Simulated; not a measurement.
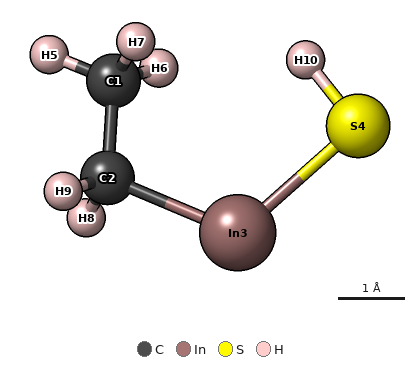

*The structure (ball-and-stick view, seen at a tilt; atoms are numbered from 1 in the order of the input). Sticks mark near contacts.*

Run report: C2H6InS, single-point calculation

- system: C2H6InS, multiplicity 2, SMILES C[CH2][In][SH]
- method: ROKS PBEsol/STO-3G

The geometry comes from this level: PBE0-D4/def2-TZVP.

### Input file
```yaml
crystal:
  periodic: [false, false, false]
  atoms:
    - {symbol: C, position_ang: [-0.396051, 0.807394, 0.523943]}
    - {symbol: C, position_ang: [-0.577640, -0.683307, 0.719872]}
    - {symbol: In, position_ang: [0.579976, -1.861547, -0.782109]}
    - {symbol: S, position_ang: [1.851933, -0.504949, -2.371702]}
    - {symbol: H, position_ang: [-0.969832, 1.374812, 1.266510]}
    - {symbol: H, position_ang: [-0.736406, 1.137338, -0.461055]}
    - {symbol: H, position_ang: [0.648617, 1.111674, 0.628637]}
    - {symbol: H, position_ang: [-1.614953, -1.003522, 0.603030]}
    - {symbol: H, position_ang: [-0.226311, -1.029383, 1.694049]}
    - {symbol: H, position_ang: [1.440646, 0.651480, -1.821176]}
basis:
  gaussian: {orbitals: STO-3G}
magnetization: {spin_polarized: false, initial_magnetization: 1}
hamiltonian: {xc: {name: PBEsol}}
accuracy: high
```

Machine: 4 threads of Arm Neoverse V2, 23 GiB of memory available, shared host.

Command:
```bash
dft run in.yaml --threads 4 --pin off --events-out ev --progress --plain --max-ram 10444MiB
```

### What the program printed
```
Functional definition: PBEsol
  name "PBEsol"
  cite "Perdew et al., Phys. Rev. Lett. 100, 136406 (2008) doi:10.1103/PhysRevLett.100.136406"
  cite "Perdew, Burke & Ernzerhof, Phys. Rev. Lett. 77, 3865 (1996) doi:10.1103/PhysRevLett.77.3865"
  parent pbesol
  exchange = pbesol_x
  correlation = pbesol_c
1033 factors; integrals over basis functions are off by at most 7.4e-9 eV
mean field evaluation 1: about -167427.0773 eV, gradient 2.7e1 eV
mean field evaluation 2: about -167426.9784 eV, gradient 2.7e1 eV
mean field evaluation 4: about -167431.2618 eV, gradient 1.4e1 eV
mean field evaluation 8: about -167432.4966 eV, gradient 1.2e-1 eV
mean field evaluation 16: about -167432.4949 eV, gradient 2.8e-6 eV
mean field evaluation 32: about -167419.6838 eV, gradient 1.3e1 eV
mean field -167432.49492428 eV, -6153.0306986460 hartree, gradient 4.4e-8 eV, S^2 0.750000; 1 other end points of the search recorded, 0 dependent functions left out
reference -167432.49492689 eV, -6153.0306987418 hartree; 42, 41 occupied and 10, 11 virtual orbitals, 1033 factors
Total energy: -167432.49492689 eV, -6153.0306987418 hartree
```

### Results in brief

| quantity | value |
| --- | --- |
| outcome | converged |
| total energy | −167432.4949 eV |
| ⟨S²⟩ | 0.750 |
| SCF solution under orbital rotations | stable |
| wall time | 2.4 s (CPU time 8.9 s) |
| peak memory | 0.45 GiB |
